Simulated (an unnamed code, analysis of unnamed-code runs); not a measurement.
# Does N_C go to the (001) surface of MgAl2C2?, part 3 of 3

How does the energy of N_C change with depth under the (001) face of MgAl2C2? Model: a cell of 90 host atoms with 1 C taken out and 1 N put in, a symmetric slab with vacuum.

unnamed code; plane-wave PAW DFT, PBE; a slab with vacuum, neutral defects.

So far. Step 2 (The clean slab): On a dense mesh the slab's energy differs by 2 meV an atom, so the sampling is kept; the layers are compared at one sampling, where most of this error should cancel, which was not tested. Step 3 (Does the supercell reconstruct?): Atoms end at most 0.00 Å from the small cell's positions, so the small cell's structure is at least a local minimum.

### Step 5. Energies and states

Level of this step: plane-wave PAW DFT, PBE, periodic cell with vacuum; single point of a neutral defect in a slab on the structure relaxed with PBE; PAW set soft_1 (unnamed code).

Single points on the relaxed structures give the energies, all at one sampling, and show where the defect's states lie.

File layer1_M1.point.pbe/input.yaml:

```yaml
crystal:
  lattice:
    - [10.171938, 0.0, 0.0]
    - [-5.085969, 8.809158, 0.0]
    - [0.0, 0.0, 23.0]
  atoms:
    - { symbol: Mg, position: [-0.00023673, 0.0009202, 0.37324624] }
    - { symbol: Mg, position: [-0.00151688, 5.471e-05, 0.62614392] }
    - { symbol: Al, position: [0.11131402, 0.22366691, 0.46160186] }
    - { symbol: Al, position: [0.22219637, 0.11243844, 0.28554326] }
    - { symbol: Al, position: [0.11040739, 0.22328211, 0.71486036] }
    - { symbol: Al, position: [0.22210692, 0.11202658, 0.53769374] }
    - { symbol: C, position: [0.22245765, 0.11256787, 0.44189413] }
    - { symbol: C, position: [0.11120603, 0.2236749, 0.30362185] }
    - { symbol: C, position: [0.22404269, 0.11467882, 0.69721721] }
    - { symbol: C, position: [0.11128634, 0.2236846, 0.55818442] }
    - { symbol: Mg, position: [-6.924e-05, 0.3350533, 0.37319119] }
    - { symbol: Mg, position: [-0.00176221, 0.33430028, 0.62608002] }
    - { symbol: Al, position: [0.11172156, 0.5576247, 0.46191715] }
    - { symbol: Al, position: [0.22224147, 0.44596873, 0.28556096] }
    - { symbol: Al, position: [0.1096239, 0.5560913, 0.71437902] }
    - { symbol: Al, position: [0.22221985, 0.44620829, 0.53767065] }
    - { symbol: C, position: [0.22255022, 0.44597676, 0.44190857] }
    - { symbol: C, position: [0.11101884, 0.55692591, 0.30358824] }
    - { symbol: C, position: [0.22418028, 0.44552809, 0.69737774] }
    - { symbol: C, position: [0.11130427, 0.55633253, 0.55802761] }
    - { symbol: Mg, position: [0.00027667, 0.66808519, 0.37316932] }
    - { symbol: Mg, position: [-0.01177368, 0.6621999, 0.62987318] }
    - { symbol: Al, position: [0.11166089, 0.89006434, 0.46193535] }
    - { symbol: Al, position: [0.22227171, 0.77910858, 0.285523] }
    - { symbol: Al, position: [0.10955923, 0.88956911, 0.71441154] }
    - { symbol: Al, position: [0.22073484, 0.77832535, 0.53931093] }
    - { symbol: C, position: [0.22232619, 0.7792097, 0.44174573] }
    - { symbol: C, position: [0.11115712, 0.89026669, 0.30342887] }
    - { symbol: C, position: [0.22220462, 0.77915651, 0.69733825] }
    - { symbol: C, position: [0.11126747, 0.89097059, 0.55803258] }
    - { symbol: Mg, position: [0.33359057, 0.00116854, 0.37326716] }
    - { symbol: Mg, position: [0.33304566, 0.00186588, 0.62712174] }
    - { symbol: Al, position: [0.44470513, 0.2238602, 0.46190668] }
    - { symbol: Al, position: [0.55559925, 0.11243922, 0.28552491] }
    - { symbol: Al, position: [0.44593428, 0.22699974, 0.7145914] }
    - { symbol: Al, position: [0.55537405, 0.11270099, 0.53851848] }
    - { symbol: C, position: [0.55528245, 0.11231493, 0.44215369] }
    - { symbol: C, position: [0.44456541, 0.2236982, 0.30350744] }
    - { symbol: C, position: [0.5566627, 0.11548995, 0.69709068] }
    - { symbol: C, position: [0.44425158, 0.22392458, 0.55870875] }
    - { symbol: Mg, position: [0.33352089, 0.33480183, 0.37301125] }
    - { symbol: Mg, position: [0.32733055, 0.33177262, 0.62495348] }
    - { symbol: Al, position: [0.44485037, 0.55696744, 0.46186497] }
    - { symbol: Al, position: [0.55559923, 0.44585598, 0.28537803] }
    - { symbol: Al, position: [0.44611831, 0.55494939, 0.7147095] }
    - { symbol: Al, position: [0.55547749, 0.44577234, 0.5385531] }
    - { symbol: C, position: [0.55569158, 0.44585913, 0.44199276] }
    - { symbol: C, position: [0.44454325, 0.55700455, 0.30343841] }
    - { symbol: "N", position: [0.55049386, 0.44323337, 0.69588041] }
    - { symbol: C, position: [0.44427169, 0.5564279, 0.55878369] }
    - { symbol: Mg, position: [0.33376821, 0.66866589, 0.37332901] }
    - { symbol: Mg, position: [0.33338937, 0.66718302, 0.62716915] }
    - { symbol: Al, position: [0.44371797, 0.88999863, 0.46243564] }
    - { symbol: Al, position: [0.55573803, 0.77931759, 0.28555702] }
    - { symbol: Al, position: [0.44457901, 0.89029409, 0.71490762] }
    - { symbol: Al, position: [0.55529419, 0.77879998, 0.53847889] }
    - { symbol: C, position: [0.5551847, 0.77905746, 0.4421788] }
    - { symbol: C, position: [0.44451534, 0.89029446, 0.30350541] }
    - { symbol: C, position: [0.55662585, 0.77716873, 0.69696796] }
    - { symbol: C, position: [0.44422607, 0.89019822, 0.55868944] }
    - { symbol: Mg, position: [0.66619718, 0.00126249, 0.37349008] }
    - { symbol: Mg, position: [0.66891447, 0.00255523, 0.62689891] }
    - { symbol: Al, position: [0.77751912, 0.22366115, 0.46202576] }
    - { symbol: Al, position: [0.88889052, 0.11248603, 0.28570007] }
    - { symbol: Al, position: [0.77919353, 0.22553257, 0.7152003] }
    - { symbol: Al, position: [0.88902676, 0.1124974, 0.53770952] }
    - { symbol: C, position: [0.8888258, 0.11246296, 0.44197224] }
    - { symbol: C, position: [0.77778991, 0.22366067, 0.30365917] }
    - { symbol: C, position: [0.88836117, 0.11226214, 0.69723214] }
    - { symbol: C, position: [0.7780553, 0.22384962, 0.55800844] }
    - { symbol: Mg, position: [0.66647322, 0.33463455, 0.37307001] }
    - { symbol: Mg, position: [0.6747414, 0.33837896, 0.62682996] }
    - { symbol: Al, position: [0.77744403, 0.55673608, 0.46184069] }
    - { symbol: Al, position: [0.88881379, 0.44582697, 0.28546833] }
    - { symbol: Al, position: [0.77330085, 0.55474757, 0.72593089] }
    - { symbol: Al, position: [0.88998735, 0.44675906, 0.53787923] }
    - { symbol: C, position: [0.88905172, 0.44612514, 0.44209618] }
    - { symbol: C, position: [0.77778427, 0.55697551, 0.30339634] }
    - { symbol: C, position: [0.88637081, 0.44581119, 0.6949773] }
    - { symbol: C, position: [0.77742296, 0.55673761, 0.55884833] }
    - { symbol: Mg, position: [0.66694874, 0.66813178, 0.37306463] }
    - { symbol: Mg, position: [0.6745211, 0.67259435, 0.62679802] }
    - { symbol: Al, position: [0.777411, 0.88987265, 0.46204167] }
    - { symbol: Al, position: [0.88901854, 0.77919858, 0.28544005] }
    - { symbol: Al, position: [0.77915216, 0.8898197, 0.71515878] }
    - { symbol: Al, position: [0.88984638, 0.77923244, 0.53788534] }
    - { symbol: C, position: [0.8889401, 0.77897384, 0.44205603] }
    - { symbol: C, position: [0.77787992, 0.89021528, 0.30366748] }
    - { symbol: C, position: [0.88637181, 0.77672622, 0.69498275] }
    - { symbol: C, position: [0.77799701, 0.89026963, 0.55794721] }
basis:
  ecutwfc: 420
  xc_grid: 2
hamiltonian:
  xc: pbe
  pseudopotentials: { kind: paw, paw: { folder: soft_1 } }
kpoints:
  mp_grid: { grid: [2, 2, 1] }
magnetization:
  spin_polarized: true
  initial_magnetization: 1
  spin_locking: { lock_magnetization: hard }
scf:
  occupations: { method: fermi_dirac, width: 0.01 }
  max_iter: 80
output:
  forces: true
  eigenvalues: true
  eigenstates: { localisation: true }
  populations: true
  write_density: true
  write_potential: true
  volumetric_format: npy
checkpoint:
  write: "../layer1_M1.point.pbe.run"
  compress: false
  write_wavefunctions: false
  write_every: 100000
```

Started as:

```console
dft run input.yaml --threads 32 --pin off --max-ram 84787MiB --backend cuda --events-out ev --progress --plain --runs-dir out --max-vram 78GiB
```

Log:

```text
[...]
Crystal: 90 atoms, lattice volume = 2060.943 Å³
Basis set: ecut = 420 eV, 40121 PW (Γ), exchange–correlation on 144×144×320 points (8 copies of the dense FFT grid, shifted against one another)
Bands: 307, of which v1, the nominal top of the filled ones, is band 217 counted from 1 (216 counted from 0)
[...]
spin=Collinear: Resta preconditioning applied to the charge; magnetization (m = ρ↑ − ρ↓) channel mixes plain (no charge-response kernel on spin).
SCF iter   2: F=—  HF=-63156.092656 eV  |F-HF|=—  |Δ(HF+E_count)|=    7.72e1  Δρ=1.99e-2 (↑1.99e-2 ↓1.99e-2)  dr2=6.20e1  dr2_m=5.71e-2  M=1.000 μB ∫|m|=1.019 μB  β_m=0.40  ethr=3.10e-3  ⟨swp⟩=3.0  Hψ [...]
[...]
SCF iter   6: F=—  HF=-63138.568195 eV  |F-HF|=—  |Δ(HF+E_count)|=   1.25e-2  Δρ=3.78e-4 (↑3.78e-4 ↓3.26e-4)  dr2=1.49e-2  dr2_m=1.70e-4  M=1.000 μB ∫|m|=1.062 μB  β_m=0.60  ethr=3.76e-5  ⟨swp⟩=5.1  H [...]
[...]
SCF iter  12: F=—  HF=-63138.573631 eV  |F-HF|=—  |Δ(HF+E_count)|=   8.21e-7  Δρ=1.53e-6 (↑1.53e-6 ↓1.34e-6)  dr2=1.88e-7  dr2_m=9.99e-9  M=1.000 μB ∫|m|=1.051 μB  β_m=0.67  ethr=8.05e-10  ⟨swp⟩=2.6   [...]
[...]
SCF 1 converged in 14 iterations: F = -63138.573631 eV  dr2 = 6.16e-9
[...]
SCF converged after 14 iterations
[...]
--- Löwdin populations: 90 sites ---
[...]
spilling = 0.009698 (of n_electrons = 433.000000)
[...]
```

Elapsed: 6.3 s, on 1 × NVIDIA GB200 with 32 threads of Arm Neoverse V2, shared host; peak memory 3.3 GiB; 81 s of CPU time.

States next to the filling edge at the first k-point, on the run's own zero (eigenstates.tsv). The participation number counts the atoms that a state is spread over, of 90; bands count from 0.

```csv
spin,band,energy (eV),occupation,participation,largest share on,share
down,210,1.955,1.00,38.1,C29,0.06
down,211,1.971,1.00,44.1,C79,0.04
down,212,2.076,1.00,38.0,C29,0.06
down,213,2.096,1.00,27.1,C79,0.08
down,214,2.190,1.00,24.7,C38,0.06
down,215,2.192,1.00,26.5,C8,0.06
down,216,3.840,0.00,31.0,Al45,0.08
down,217,4.236,0.00,35.9,Al44,0.06
down,218,4.477,0.00,44.4,Al64,0.07
down,219,4.531,0.00,49.9,Al85,0.05
down,220,4.539,0.00,41.4,Al55,0.10
up,211,1.964,1.00,41.5,C79,0.05
up,212,2.070,1.00,40.5,C29,0.06
up,213,2.086,1.00,30.3,C69,0.07
up,214,2.189,1.00,24.2,C38,0.06
up,215,2.190,1.00,25.4,C8,0.06
up,216,3.425,1.00,7.1,Al75,0.34
up,217,4.101,0.00,35.0,Al75,0.07
up,218,4.358,0.00,23.6,Al45,0.11
up,219,4.457,0.00,41.0,Al64,0.06
up,220,4.495,0.00,42.5,Al35,0.07
up,221,4.529,0.00,51.9,Al14,0.05
```

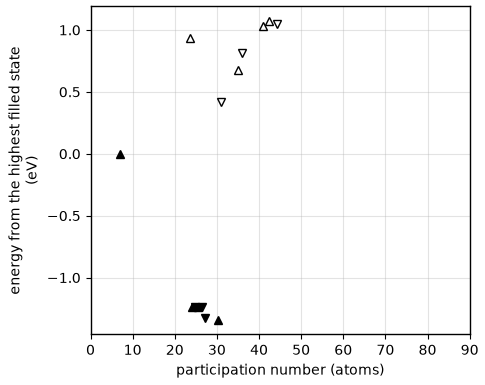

States next to the filling edge at the first k-point: energy against spread. Filled marks are occupied, open marks empty; triangles up and down are the spins.

Under PBE, periodic cell with vacuum at the first k-point of a 2×2×1 Γ-centred mesh, the highest filled state is spin up, spread over 7 of 90 atoms, and the lowest empty one, 0.42 eV above it, is spin down, spread over 31 of 90 atoms.

The largest moments in the atoms' spheres: Al75 0.07, N49 0.05, C89 0.03, C79 0.03, Mg2 0.01, Mg12 0.01 μB.

Against the clean slab and C (diamond) and N (N2 molecule):

```csv
layer,depth (Å),total moment (μB),formation energy (eV),against the deepest layer (eV)
1,0.41,1,-0.82,-0.22
2,3.60,1,-0.60,0.00
```

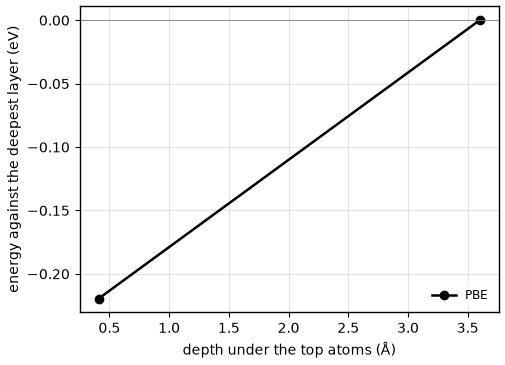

Lowest energy of the defect in each layer, against the deepest one.

### Step 6. Summary of results

| Item | Value |
| --- | --- |
| highest less deepest of the layers obtained (PBE) | -0.22 eV |
| layer of the lowest energy (PBE) | 1 |

Under PBE N_C is 0.22 eV lower in layer 1 than in layer 2, 3.6 Å down, so it segregates to the surface. At 600 K the Boltzmann factor between the best layer and the deepest is about 70 a site, entropy of vibration left out. The clean slab's gap at this sampling is 1.73 eV. Limits: neutral states alone; one site a layer, which need not be the same crystallographic site in every layer, at most four layers; one defect on one side of the slab, 10.2 Å from its images and with no dipole correction; the deepest layer of so thin a slab is not yet bulk, and the thickness was not varied; the in-plane lattice is the database's, not relaxed here; no adsorbates, no temperature.

[Logs are printed without paths, hosts, clocks, repeated set-up lines and the standing remarks that a program may print on its own settings, such as how far it seeks lower states.]

[Hosts, paths, dates, database ids (printed as entryN), source tags and the programs' standing remarks are cut or masked in the printed files.]

[Maps of the electrostatic potential energy from the unnamed code leave out the sawtooth potential of an applied field or a dipole correction, so their vacuum need not be flat.]
